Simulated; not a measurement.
# GaAs5: the cost of one run

Method: DFT PBE, scalar-relativistic, plane waves, PAW.

## 1. Starting point

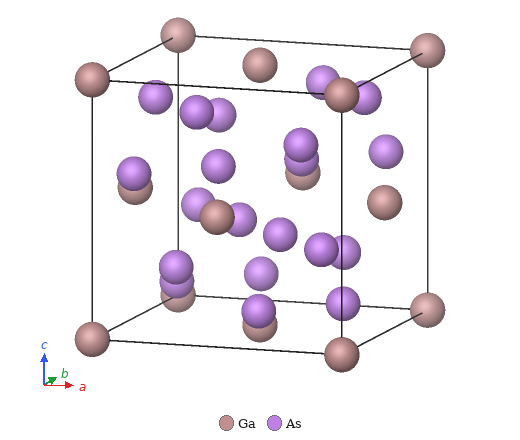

Start, viewed slightly off an axis; gallium pink, arsenic purple. Atoms on the faces are drawn again on the opposite ones. The cell drawn here is the conventional one.

As a file:

```xyz
6
Lattice="0.0000 4.0108 4.0108 4.0108 0.0000 4.0108 4.0108 4.0108 0.0000" Properties=species:S:1:pos:R:3 pbc="T T T"
Ga    0.0000    0.0000    0.0000
As    5.0070    3.0145    5.0070
As    3.0145    3.0145    3.0145
As    6.0161    6.0161    6.0161
As    3.0145    5.0070    5.0070
As    5.0070    5.0070    3.0145
```

Recipe of the guess: species swapped into a database cell of LuCu5 (F-43m, No. 216), with Ga on the Lu sites and As on the Cu sites. Its size is a rough estimate.

## 2. The guess as it stands, on a coarse mesh

input.yaml reads:

```yaml
crystal:
  lattice:
    - [0.0, 4.0107565, 4.0107565]
    - [4.0107565, 0.0, 4.0107565]
    - [4.0107565, 4.0107565, 0.0]
  atoms:
    - { symbol: Ga, position: [0.0, 0.0, 0.0] }
    - { symbol: As, position: [0.3758018, 0.87259459, 0.3758018] }
    - { symbol: As, position: [0.3758018, 0.3758018, 0.3758018] }
    - { symbol: As, position: [0.75, 0.75, 0.75] }
    - { symbol: As, position: [0.87259459, 0.3758018, 0.3758018] }
    - { symbol: As, position: [0.3758018, 0.3758018, 0.87259459] }
basis:
  ecutwfc: 420
kpoints:
  mp_grid: { grid: [4, 4, 4] }
hamiltonian:
  xc: pbe
scf:
  occupations: { method: gaussian, width: 0.1 }
  lower_state_search: "off"
output:
  forces: true
  stress: true
  eigenvalues: true
```

Command:

```bash
$ dft run input.yaml --threads 1 --pin off --max-ram 2560MiB --backend cpu --events-out ev --progress --plain --runs-dir out
```

Q: Estimate wall time and peak memory on 1 thread of Intel Xeon Platinum 8259CL at 2.50GHz (Skylake/Cascade Lake), shared host.

About 4.3 s, with a peak of 0.42 GiB.
